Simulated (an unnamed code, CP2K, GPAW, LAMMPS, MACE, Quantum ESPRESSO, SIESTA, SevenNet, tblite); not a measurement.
# Which run comes nearest? Glassy 97GeO2-3Na2O (mol %) (93 atoms)

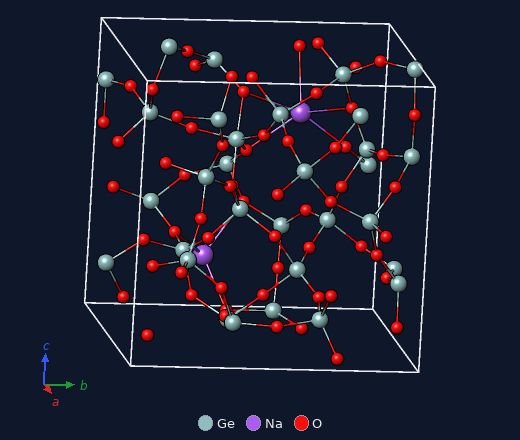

The cell (germanium teal, sodium purple, oxygen red). Bonds to atoms that aren't drawn are left out. Some periodic images of atoms are drawn too.

Density of this cell: 3.69 g/cm³. The cell holds 93 atoms: 30 Ge, 2 Na and 61 O. Its edges and angles: a = 11.292 Å, b = 11.292 Å, c = 11.292 Å, α = 90.0°, β = 90.0°, γ = 90.0°. 93 atoms (30 Ge, 2 Na, 61 O) placed at random at 3.66 g/cm³, melted at 4000 K for 10 ps at fixed volume with the Morse and Coulomb pair potential with partial charges (Pedone, Malavasi, Menziani, Cormack and Segre, J. Phys. Chem. B 110, 11780 (2006)). Quenched from 4000 K to 300 K at 60 K/ps and fixed volume, held 10 ps at zero pressure.

Geometry: as built.

The reference, a calculation:

- method: Kohn-Sham DFT, PBE, PAW, plane waves (unnamed code); cutoff 420 eV, Γ point, fermi-dirac smearing of 0.05 eV; PAW set soft_2
- r.m.s. force component: 1.225 eV/Å
- longest force: 4.214 eV/Å
- pressure: 7.004 GPa
- gap (highest filled to lowest empty level): 0.96 eV
- SCF cycles: 9
- time: 23 s on 4 threads of Arm Neoverse V2, shared host
- CPU time: 89 s

Runs, in no order:
A. GPAW PBE, LCAO dzp, h 0.16 Å: Kohn-Sham DFT, PBE, PAW, atomic orbitals (dzp)
B. SIESTA PBE, DZP, shift 0.01 Ry, mesh 150 Ry: Kohn-Sham DFT, PBE, PseudoDojo 0.4.1 norm-conserving pseudopotentials (converted to PSML), numerical atomic orbitals (DZP), diagonalisation
C. QE PBE, sssp-1.3.0-efficiency, 60/480 Ry: Kohn-Sham DFT, PBE, SSSP efficiency 1.3.0 pseudopotentials, plane waves
D. CP2K PBE, DZVP-MOLOPT-SR, 1200/50 Ry, OT DIIS: Kohn-Sham DFT, PBE, GTH-PBE pseudopotentials, Gaussian and plane waves, DZVP-MOLOPT-SR-GTH, orbital transformation

Q: Order them from the smallest to the largest r.m.s. force difference.

C, D, B, A.

```csv
run,"Δ force, r.m.s. (meV/Å)",share of r.m.s. force (%)
"C. QE PBE, sssp-1.3.0-efficiency, 60/480 Ry",14.3,1.17
"D. CP2K PBE, DZVP-MOLOPT-SR, 1200/50 Ry, OT DIIS",93.7,7.65
"B. SIESTA PBE, DZP, shift 0.01 Ry, mesh 150 Ry",327,26.7
"A. GPAW PBE, LCAO dzp, h 0.16 Å",459,37.5
```

The network of bonds at the start is that of the classical potential that made the cell, and needn't be the one that DFT or experiment would give. The electronic-structure runs sample only Γ, in a cell whose shortest periodic width is 11 Å.

[Logs are printed without paths, hosts, clocks, repeated set-up lines and the standing remarks that a program may print on its own settings, such as how far it seeks lower states.]

[Hosts, paths, dates, database ids (printed as entryN), source tags and the programs' standing remarks are cut or masked in the printed files.]

[This study's Quantum ESPRESSO runs used version 7.5.]
